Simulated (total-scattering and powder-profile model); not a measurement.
# A simulated diffractometer scan of Na₂S

Na₂S, cubic, space group Fm3̄m (No. 225), with a = 6.547 Å. The scan is simulated, not measured: kinematic lines for Cu Kα₁ radiation, an instrument's peak width, crystallites of 40 nm and a microstrain of 0.05 %, a background and counting noise; each point is the mean of four steps.

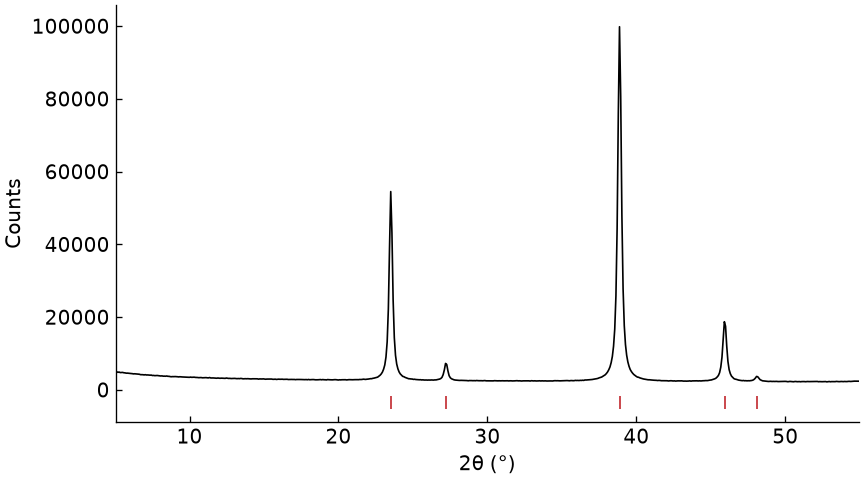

The ticks mark the lines that reach 0.4 % of the strongest; all four that reach 3 % of the strongest form maxima of their own. The highest peak, at 38.88°, is (220) with d = 2.315 Å.
